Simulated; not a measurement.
**TiO2 (Rutile): Hubbard U and Hund's J by constrained RPA**

Aim: U, U′ and J for the Ti d shell of TiO2 (Rutile).

Calculated with an electronic-structure code; non-magnetic LDA, then constrained RPA, plane waves, PAW.

### Step 1. The starting structure

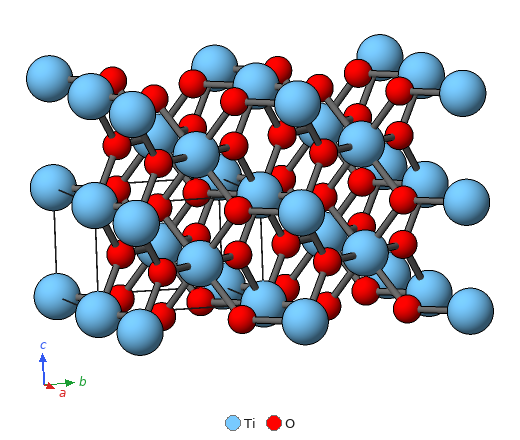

The cell as given, slightly off an axis (titanium blue, oxygen red). 2×2×2 cells are drawn. Some periodic images of atoms are drawn too.

The cell and positions come from the Crystallography Open Database and are kept as given unless a step says otherwise. The program's search for lower electronic states was switched off, so nothing shows that the state found is the lowest. The default PAW set here is soft_2. Its files were made with PBE.

### Step 2. LDA bands and orbital weights

This step: DFT, LDA, plane waves, PAW.

File input.yaml:

```yaml
crystal:
  lattice:
    - [2.2961, 2.2961, 3.24717576]
    - [-2.2961, -2.2961, 3.24717576]
    - [2.09119759, -2.09119759, 0.0]
  atoms:
    - { symbol: Ti, position: [0.0, 0.0, 0.0] }
    - { symbol: Ti, position: [0.5, 0.5, 0.5] }
    - { symbol: O, position: [0.30496, 0.30496, 0.0] }
    - { symbol: O, position: [0.19504, 0.80496, 0.5] }
    - { symbol: O, position: [0.69504, 0.69504, 0.0] }
    - { symbol: O, position: [0.80496, 0.19504, 0.5] }
kpoints:
  mp_grid: { grid: [8, 8, 12] }
  band_path:
    path:
      - [[0.0, 0.0, 0.0], [0.0, 0.5, 0.0], [0.5, 0.5, 0.0], [0.0, 0.0, 0.0], [0.0, 0.0, 0.5], [0.0, 0.5, 0.5], [0.5, 0.5, 0.5], [0.0, 0.0, 0.5]]
      - [[0.0, 0.5, 0.0], [0.0, 0.5, 0.5]]
      - [[0.5, 0.5, 0.0], [0.5, 0.5, 0.5]]
    npoints: 10
hamiltonian:
  xc: lda
scf:
  occupations: { method: gaussian, width: 0.08 }
  n_extra_bands: 24
  max_iter: 150
  lower_state_search: "off"
output:
  eigenvalues: true
  fatbands: true
  write_density: true
  write_potential: true
  elf: true
  volumetric_format: npy
```

Started as:

```bash
> dft run input.yaml --threads 8 --pin off --max-ram 14745MiB --backend cpu --events-out ev --progress --plain --runs-dir out
```

Numbers of over 12 decimals in the logs are rounded to 6 here.

What it wrote:

```text
scf.n_extra_bands = 24 over 24 filled bands (N_el = 48.0): the run solves 48 bands
Engine: dft, aarch64-unknown-linux-gnu
Pseudopotentials: kind: paw
Pseudopotential: Ti, paw, valence charge 12, recommended cutoff 420 eV (normal), Ti.paw
Pseudopotential: O, paw, valence charge 6, recommended cutoff 420 eV (normal), O.paw
Functional definition: SPW92
  exchange = slater_x
  correlation = pw_c
Crystal: 6 atoms, lattice volume = 62.367 Å³
Basis set: ecut = 420 eV, 1217 PW (Γ)
Bands: 48, of which v1, the nominal top of the filled ones, is band 24 counted from 1 (23 counted from 0)
Symmetry: 16 space group operations
Space group: P42/mnm (ITA 136), of the structure as read, at distance tolerance 4.0e-5 Å
k-points: 105 of 768
Non-local potential: Ti, projectors of the file, l = 0: 3, l = 1: 2, l = 2: 3, l = 3: 1
Non-local potential: O, projectors of the file, l = 0: 2, l = 1: 2, l = 2: 1
PAW form: soft (Blöchl's): semilocal exchange-correlation on the pseudo side does not see the compensation charge
PAW frozen core: Ti, regenerated for the run's functional, and the local potential with it (the file was generated under x = pbe(κ = 0.804, μ = 0.219515), c = pbe(β = 0.066725))
PAW frozen core: O, regenerated for the run's functional, and the local potential with it (the file was generated under x = pbe(κ = 0.804, μ = 0.219515), c = pbe(β = 0.066725))
PAW one-centre angular grid: Ti, 590 points (default); XC on 64 Gauss nodes
PAW one-centre angular grid: O, 110 points (default); XC on 64 Gauss nodes
Initial density: superposition of atomic densities (neutral atoms: chi_scale 0, normalization atom), corrected by the library's trained network
Initial wavefunctions: pseudopotential atomic-orbital guess
Functional: x = slater, c = lda
SCF iter   1: F=—  HF=-7130.408860 eV  |F-HF|=—  |Δ(HF+E_count)|=         —  Δρ=2.34e-2  dr2=3.24e-1  ethr=1.77e-3  ⟨swp⟩=5.2  Hψ=21339  notcnv=0  defer=601
preconditioner: auto → Resta (q_TF=auto, 2.612 Å⁻¹)  ε∞=3.2  [insulator: Δε(μ)=1.559 eV  Ē_g=17.910 eV  σ=0.080 eV  W_gap=1.00  n_scr=18 (ndim 8)  ℏωp=26.6 eV  f_vac=0.017  D(μ)=0.00/eV (n_scr^D=0)  ε∞_Penn≈3.2]
SCF iter   2: F=—  HF=-7130.374449 eV  |F-HF|=—  |Δ(HF+E_count)|=   3.44e-2  Δρ=1.71e-2  dr2=1.58e-1  ethr=6.75e-4  ⟨swp⟩=2.7  Hψ=7851  notcnv=0  defer=1864
SCF iter   3: F=—  HF=-7130.345176 eV  |F-HF|=—  |Δ(HF+E_count)|=   2.93e-2  Δρ=3.74e-3  dr2=6.00e-3  ethr=3.29e-4  ⟨swp⟩=2.0  Hψ=5053  notcnv=0  defer=1864
SCF iter   4: F=—  HF=-7130.343693 eV  |F-HF|=—  |Δ(HF+E_count)|=   1.48e-3  Δρ=8.33e-4  dr2=3.47e-4  ethr=1.25e-5  ⟨swp⟩=2.0  Hψ=6240  notcnv=0  defer=1864
SCF iter   5: F=—  HF=-7130.343647 eV  |F-HF|=—  |Δ(HF+E_count)|=   4.56e-5  Δρ=3.71e-4  dr2=8.86e-5  ethr=7.23e-7  ⟨swp⟩=3.0  Hψ=6547  notcnv=0  defer=1864
SCF iter   6: F=—  HF=-7130.343628 eV  |F-HF|=—  |Δ(HF+E_count)|=   1.92e-5  Δρ=5.64e-5  dr2=1.80e-6  ethr=1.85e-7  ⟨swp⟩=2.3  Hψ=4421  notcnv=0  defer=1864
SCF iter   7: F=-7130.343628 eV  HF=-7130.343628 eV  |F-HF|=4.43e-10  |Δ(HF+E_count)|=   1.56e-7  Δρ=4.33e-6  dr2=1.42e-8  ethr=2.08e-10  ⟨swp⟩=8.0  Hψ=25631  notcnv=0
SCF 1 converged in 7 iterations: F = -7130.343628 eV  dr2 = 1.42e-8
  greatest PAW one-centre occupation: 0.999 electrons in one spin orbital (limit 2), on the Ti atom at site 1 (counted from 0), in its partial waves of l = 0
NSCF: frozen V_eff on 93 k-points
SCF converged after 7 iterations
Free energy (F): -7130.343628 eV
Harris-Foulkes:  -7130.343628 eV  (|F-HF|=4.43e-10)
Internal energy: -7130.343628 eV  (E = F + TS)
E sigma→0 (E₀):  -7130.343628 eV
Fermi energy:    9.681983 eV
--- Per-component energies (eV) ---
  E_band       = -400.650430
  E_kinetic    = 1240.096798
  E_local      = -3088.128597  (includes V_loc(G=0)·N_el)
  E_nonlocal   = 211.620757
  E_hartree    = 1167.549251
  E_xc         = -484.972032
  E_vxc        = -618.359012  (∫ρ·V_xc dr)
  E_paw        = -2580.464764  (= ΣΔE_a)
  E_vpaw       = -480.993373  (= ΣTr[D̂ρ^β])
  E_aug_tail   = 0.010199  (compensation charges beyond the density's cutoff)
  E_ewald      = -3597.094827
  E_core_change = 1.039587  (= ΣΔE_core)
  E_smearing   = -0.000000  (= −TS)
  E_closure    = -0.000000  (closes the sum)
  Σ components = -7130.343628   (vs F -7130.343628, Δ=0.00e0)
--- Band table (eV; the first three rows and the last of 105) ---
  k-point 0: bands = [... 20 lower, 8.0783, 8.3295, 8.3295, 8.7758, 10.5882, 10.8770, 11.1347, 11.2255, ... 20 higher]
  k-point 1: bands = [... 20 lower, 7.7640, 8.1817, 8.1817, 8.7448, 10.7811, 10.9535, 11.0824, 11.3232, ... 20 higher]
  k-point 2: bands = [... 20 lower, 7.0629, 7.7945, 7.7945, 8.6135, 10.9784, 11.1136, 11.1726, 11.5714, ... 20 higher]
  k-point 104: bands = [... 20 lower, 7.4748, 7.4748, 8.1009, 8.1009, 11.3184, 11.3184, 11.9452, 11.9452, ... 20 higher]
```

Elapsed: 3 s, on 8 threads of Arm Neoverse V2, shared host; peak memory 0.56 GiB.

Numbers from this step:

- filled bands: 24
- gap: 1.812 eV
- valence top at: Γ
- conduction bottom at: Γ
- least direct gap: 1.812 eV

The gap is direct, at Γ.

The electronic bands at the labelled points (eV, zero at the Fermi level):

| point | band 21 | band 22 | band 23 | band 24 | band 25 | band 26 | band 27 | band 28 |
| --- | --- | --- | --- | --- | --- | --- | --- | --- |
| Γ | -1.60 | -1.35 | -1.35 | -0.91 | 0.91 | 1.20 | 1.45 | 1.54 |
| X | -2.56 | -2.56 | -1.66 | -1.66 | 1.58 | 1.58 | 2.08 | 2.08 |
| M | -2.21 | -2.21 | -1.97 | -1.97 | 0.95 | 0.95 | 1.57 | 1.57 |
| Γ | -1.60 | -1.35 | -1.35 | -0.91 | 0.91 | 1.20 | 1.45 | 1.54 |
| Z | -3.34 | -3.34 | -2.35 | -2.35 | 2.03 | 2.03 | 2.22 | 2.22 |
| R | -2.99 | -2.99 | -1.95 | -1.95 | 0.93 | 0.93 | 2.24 | 2.24 |
| A | -2.21 | -2.21 | -1.58 | -1.58 | 1.64 | 1.64 | 2.26 | 2.26 |
| Z | -3.34 | -3.34 | -2.35 | -2.35 | 2.03 | 2.03 | 2.22 | 2.22 |
| jump to X | -2.56 | -2.56 | -1.66 | -1.66 | 1.58 | 1.58 | 2.08 | 2.08 |
| R | -2.99 | -2.99 | -1.95 | -1.95 | 0.93 | 0.93 | 2.24 | 2.24 |
| jump to M | -2.21 | -2.21 | -1.97 | -1.97 | 0.95 | 0.95 | 1.57 | 1.57 |
| A | -2.21 | -2.21 | -1.58 | -1.58 | 1.64 | 1.64 | 2.26 | 2.26 |

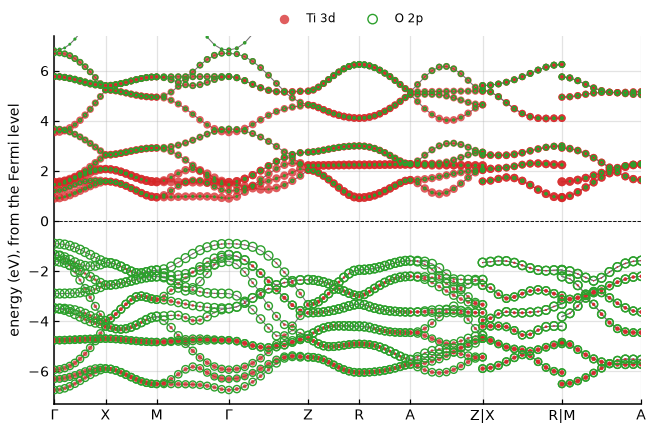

Electronic bands along the path; dots are coloured as in the legend, and their area grows with the weight.

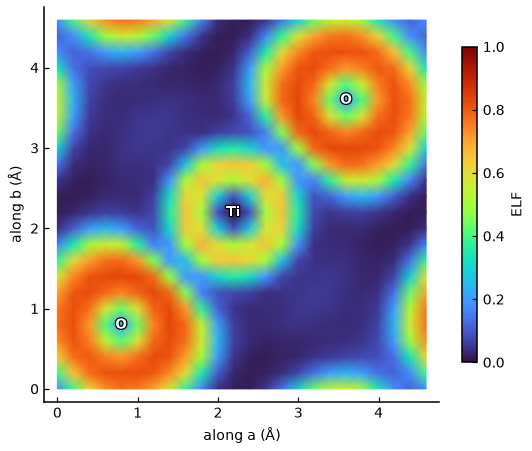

ELF in the ab plane at fractional z = 0.000, with atoms of Ti and O within 0.2 Å of it. It is the smooth field of the valence electrons, not physical close to the nuclei. The map starts off the cell's origin, so that atoms lie inside it.

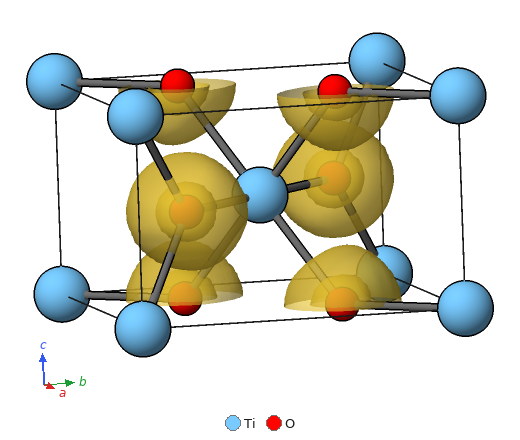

Surface of ELF = 0.75.

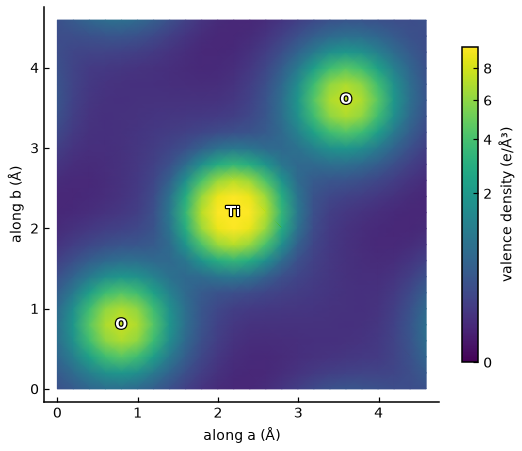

Valence density in the ab plane at fractional z = 0.000, with atoms of Ti and O within 0.2 Å of it. It is the smooth field of the valence electrons, not physical close to the nuclei. The map starts off the cell's origin, so that atoms lie inside it. The colour scale is stretched toward low values.

### Step 3. Constrained RPA: Ti d, bands c1 to c10, 4×4×6 mesh, medium accuracy

Constrained RPA screens the interaction with every transition except those inside the target bands, which a later many-body model would treat itself.

This step: constrained RPA on LDA, plane waves, PAW.

input.yaml, the sections that differ from step 2:

```yaml
kpoints:
  mp_grid: { grid: [8, 8, 12] }
output:
  crpa:
    kmesh: [4, 4, 6]
    target_bands: [c1, c10]
    projections: [{ species: Ti, l: d, shell: 3 }]
  local_orbitals:
    kmesh: [8, 8, 12]
    orbitals: [{ species: Ti, l: d, shell: 3 }]
    window: { bands: [c1, c10] }
    seedname: lo
# crystal, hamiltonian, scf: as in step 2
```

What it wrote:

```text
[...]
Crystal: 6 atoms, lattice volume = 62.367 Å³
Basis set: ecut = 420 eV, 1217 PW (Γ)
Bands: 48, of which v1, the nominal top of the filled ones, is band 24 counted from 1 (23 counted from 0)
[... 1 set-up line as in the run before ...]
[...]
k-points: 105 of 768
[...]
SCF iter   1: F=—  HF=-7130.408859 eV  |F-HF|=—  |Δ(HF+E_count)|=         —  Δρ=2.34e-2  dr2=3.24e-1  ethr=1.77e-3  ⟨swp⟩=5.2  Hψ=21339  notcnv=0  defer=601
[...]
SCF iter   7: F=-7130.343628 eV  HF=-7130.343628 eV  |F-HF|=4.41e-10  |Δ(HF+E_count)|=   1.55e-7  Δρ=4.33e-6  dr2=1.42e-8  ethr=2.08e-10  ⟨swp⟩=8.1  Hψ=25603  notcnv=0
SCF 1 converged in 7 iterations: F = -7130.343628 eV  dr2 = 1.42e-8
[...]
NSCF: frozen V_eff on 109 k-points
[...]
cRPA screening: q 1/96
cRPA screening: q 2/96
cRPA screening: q 4/96 (q-point 3)
cRPA screening: q 6/96 (q-point 4)
cRPA screening: q 7/96
cRPA screening: q 11/96 (q-point 8)
cRPA screening: q 15/96 (q-point 9)
cRPA screening: q 19/96 (q-point 10)
cRPA screening: q 23/96 (q-point 11)
cRPA screening: q 27/96 (q-point 12)
cRPA screening: q 31/96 (q-point 13)
cRPA screening: q 33/96 (q-point 14)
cRPA screening: q 37/96 (q-point 15)
cRPA screening: q 41/96 (q-point 16)
cRPA screening: q 43/96 (q-point 31)
cRPA screening: q 45/96 (q-point 32)
cRPA screening: q 47/96 (q-point 33)
cRPA screening: q 49/96 (q-point 34)
cRPA screening: q 51/96 (q-point 35)
cRPA screening: q 53/96 (q-point 36)
cRPA screening: q 55/96 (q-point 37)
cRPA screening: q 59/96 (q-point 38)
cRPA screening: q 63/96 (q-point 39)
cRPA screening: q 67/96 (q-point 40)
cRPA screening: q 71/96 (q-point 41)
cRPA screening: q 75/96 (q-point 42)
cRPA screening: q 79/96 (q-point 43)
cRPA screening: q 81/96 (q-point 44)
cRPA screening: q 85/96 (q-point 45)
cRPA screening: q 89/96 (q-point 46)
cRPA screening: q 91/96 (q-point 61)
cRPA screening: q 92/96 (q-point 62)
cRPA screening: q 94/96 (q-point 63)
cRPA screening: q 96/96 (q-point 64)
SCF converged after 7 iterations
Free energy (F): -7130.343628 eV
[...]
Internal energy: -7130.343628 eV  (E = F + TS)
E sigma→0 (E₀):  -7130.343628 eV
Fermi energy:    9.681983 eV
[...]
--- Band table (eV; the first three rows and the last of 105) ---
  k-point 0: bands = [... 20 lower, 8.0783, 8.3295, 8.3295, 8.7758, 10.5882, 10.8770, 11.1347, 11.2255, ... 20 higher]
  k-point 1: bands = [... 20 lower, 7.7640, 8.1817, 8.1817, 8.7448, 10.7811, 10.9535, 11.0824, 11.3232, ... 20 higher]
  k-point 2: bands = [... 20 lower, 7.0629, 7.7945, 7.7945, 8.6135, 10.9784, 11.1136, 11.1726, 11.5714, ... 20 higher]
  k-point 104: bands = [... 20 lower, 7.4748, 7.4748, 8.1009, 8.1009, 11.3184, 11.3184, 11.9452, 11.9452, ... 20 higher]
--- cRPA (band scheme, projected local orbitals): target bands 25..34 (1-based), 10 Wannier function(s), 4×4×6 mesh, 68 bands' worth read of 73 solved, ecut_chi 136.0 eV, v(q+G=0) probe_charge, pair densities all_electron ---
  χ-basis size per q: N_G = 216..232
  window electrons = 0.0000, filled by tetrahedron_uncorrected; constrained ε̄⁻¹(q = 0, 0) head = 0.126954; min gauge Gram eig = 0.3200
  Kanamori averages over each shell's own Wannier functions (sites counted from 0, functions from 1):
  Each shell's averages of U are screened by what lies outside the whole window alone: parameters of one model of all the shells.
    Site 0, 3D, 5 of 5 d orbitals (Wannier functions 1, 2, 3, 4, 5; wannier90's mr 1, 2, 3, 4, 5):
      screened: U = 3.2599 eV, U' = 2.4256 eV, J = 0.3981 eV
      screened, to within: U = 2.5e-3 eV, U' = 2.5e-3 eV, J = 4.7e-4 eV
      bare: V = 16.2215 eV, V' = 15.0701 eV, J = 0.5321 eV
[...]
screened: U = 3.2330 eV, U' = 2.4323 eV, J = 0.4048 eV
      screened, to within: U = 2.4e-3 eV, U' = 2.4e-3 eV, J = 4.9e-4 eV
      bare: V = 16.1567 eV, V' = 15.0863 eV, J = 0.5482 eV
  Hermiticity witness max|P − P†| over intra, direct and exchange elements: 8.88e-15 eV (screened), 1.39e-17 eV (bare)
  Reality witness max|Im| over intra, direct and exchange elements: 1.66e-10 eV (screened), 4.80e-13 eV (bare)
```

Run time: 5.7 min. Hardware: 8 threads; peak memory 0.9 GiB.

Numbers from this step:

```yaml
u: 3.260 eV
u_prime_inter_orbital: 2.426 eV
j: 0.3981 eV
bare_v: 16.22 eV
bare_j: 0.5321 eV
stated_bound_on_u: 0.002441 eV
u_over_bare_v: 0.2010
electrons_in_the_window: 0
head_of_the_constrained_inverse_dielectric_matrix: 0.1270
least_eigenvalue_of_the_projection_s_overlap: 0.3200
target_functions: 10
bands_in_the_sums: 68
r_m_s_miss_of_the_model_bands: 7.47e-4 eV
width_of_the_target_bands: 5.793 eV
weight_of_the_projected_orbitals_in_the_window: 0.7629
```

On the Ti d shell, screening brings the on-site interaction from 16.2 eV down to U = 3.26 eV.

Kanamori averages over each shell's functions. Crpa shells, by row:

| site | element | shell | orbitals | U (eV) | U' (eV) | J (eV) | bare V (eV) | bare V' (eV) | bare J (eV) | bound on U (eV) |
| --- | --- | --- | --- | --- | --- | --- | --- | --- | --- | --- |
| 1 | Ti | 3D | 5 | 3.26 | 2.426 | 0.3981 | 16.22 | 15.07 | 0.5321 | 0.002441 |
| 2 | Ti | 3D | 5 | 3.233 | 2.432 | 0.4048 | 16.16 | 15.09 | 0.5482 | 0.002363 |

Projected local orbitals of the target window. Electronic bands along the path, in eV, zero at the Fermi level; # counts the bands kept:

| point | #1 | #2 | #3 | #4 |
| --- | --- | --- | --- | --- |
| Γ | 0.91 | 1.20 | 1.45 | 1.54 |
| X | 1.58 | 1.58 | 2.08 | 2.08 |
| M | 0.95 | 0.95 | 1.57 | 1.57 |
| Γ | 0.91 | 1.20 | 1.45 | 1.54 |
| Z | 2.03 | 2.03 | 2.22 | 2.22 |
| R | 0.93 | 0.93 | 2.24 | 2.24 |
| A | 1.64 | 1.64 | 2.26 | 2.26 |
| Z | 2.03 | 2.03 | 2.22 | 2.22 |
| jump to X | 1.58 | 1.58 | 2.08 | 2.08 |
| R | 0.93 | 0.93 | 2.24 | 2.24 |
| jump to M | 0.95 | 0.95 | 1.57 | 1.57 |
| A | 1.64 | 1.64 | 2.26 | 2.26 |

The same for Kohn-Sham, solved directly:

| point | #1 | #2 | #3 | #4 |
| --- | --- | --- | --- | --- |
| Γ | 0.91 | 1.20 | 1.45 | 1.54 |
| X | 1.58 | 1.58 | 2.08 | 2.08 |
| M | 0.95 | 0.95 | 1.57 | 1.57 |
| Γ | 0.91 | 1.20 | 1.45 | 1.54 |
| Z | 2.03 | 2.03 | 2.22 | 2.22 |
| R | 0.93 | 0.93 | 2.24 | 2.24 |
| A | 1.64 | 1.64 | 2.26 | 2.26 |
| Z | 2.03 | 2.03 | 2.22 | 2.22 |
| X | 1.58 | 1.58 | 2.08 | 2.08 |
| R | 0.93 | 0.93 | 2.24 | 2.24 |
| M | 0.95 | 0.95 | 1.57 | 1.57 |
| A | 1.64 | 1.64 | 2.26 | 2.26 |

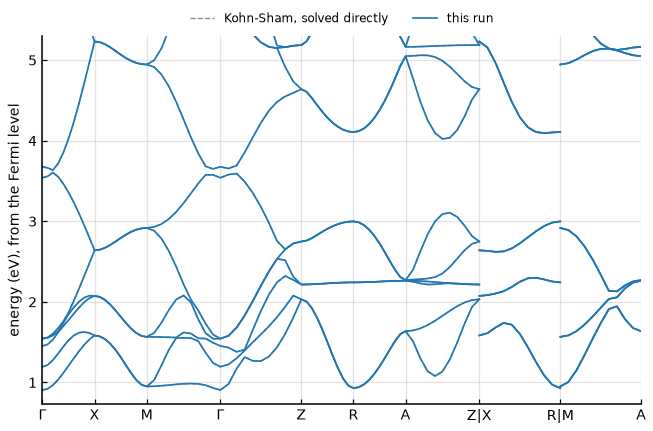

Electronic bands along the path; dashed: Kohn-Sham, solved directly.

Onsite levels, by row:

| orbital | level less Fermi level (eV) |
| --- | --- |
| Ti1 dz2 | 4.894 |
| Ti1 dxz | 2.231 |
| Ti1 dyz | 2.231 |
| Ti1 dx2-y2 | 5.084 |
| Ti1 dxy | 2.097 |
| Ti2 dz2 | 2.609 |
| Ti2 dxz | 3.663 |
| Ti2 dyz | 3.663 |
| Ti2 dx2-y2 | 2.221 |
| Ti2 dxy | 4.383 |

Largest distinct elements between sites. Hoppings, by row:

| from | to | cell | distance (Å) | t (eV) |
| --- | --- | --- | --- | --- |
| Ti2 dz2 | Ti2 dz2 | 0 0 -1 | 2.957 | -0.3907 |
| Ti1 dz2 | Ti1 dxy | 0 0 1 | 2.957 | 0.3146 |
| Ti1 dxy | Ti2 dxy | -1 0 0 | 3.568 | 0.3075 |
| Ti2 dxy | Ti1 dz2 | 0 0 0 | 3.568 | 0.2922 |
| Ti2 dx2-y2 | Ti1 dx2-y2 | 1 0 1 | 3.568 | 0.2695 |
| Ti1 dx2-y2 | Ti2 dxy | 0 -1 0 | 3.568 | -0.2334 |
| Ti1 dz2 | Ti2 dz2 | 0 0 0 | 3.568 | 0.2187 |
| Ti1 dyz | Ti2 dxz | -1 -1 0 | 3.568 | -0.2108 |
| Ti2 dxy | Ti2 dxy | 0 0 -1 | 2.957 | 0.1921 |
| Ti2 dxz | Ti1 dyz | 1 0 0 | 3.568 | -0.189 |
| Ti1 dz2 | Ti2 dxz | 0 0 -1 | 3.568 | 0.1857 |
| Ti2 dxz | Ti1 dxz | 0 1 0 | 3.568 | -0.1764 |

### Step 4. What came out

| Item | Value |
| --- | --- |
| Ti d | U 3.26 eV, U′ 2.43 eV, J 0.40 eV, bare V 16.2 eV |
| method | constrained RPA on non-magnetic LDA, 4×4×6 mesh, static; search for lower states off |

What this shows: For Ti d, screening cuts the on-site interaction from 16.22 eV to 3.26 eV (20 %), while J goes only from 0.53 eV to 0.40 eV: the monopole is screened far more than the multipoles. U − 2J differs from U′ by +0.04 eV, so the Kanamori relation holds well. U is 0.56 times the width of the target bands. The window Ti d is empty, so it holds no transition to leave out and its U is the fully screened RPA value. The parent state is non-magnetic and the interaction static (zero frequency); U depends on the window and the orbitals, so it belongs to this model alone.

[Paths, hosts, dates, memory and timing lines, banners, echoed tables and standing remarks are left out of the program output.]

[Logs are printed without paths, hosts, clocks, repeated set-up lines and the standing remarks that a program may print on its own settings, such as how far it seeks lower states.]

[Runs of the session that timed out or met a known fault of the program may be left out.]

[Hosts, paths, dates, database ids (printed as entryN), source tags and the programs' standing remarks are cut or masked in the printed files.]
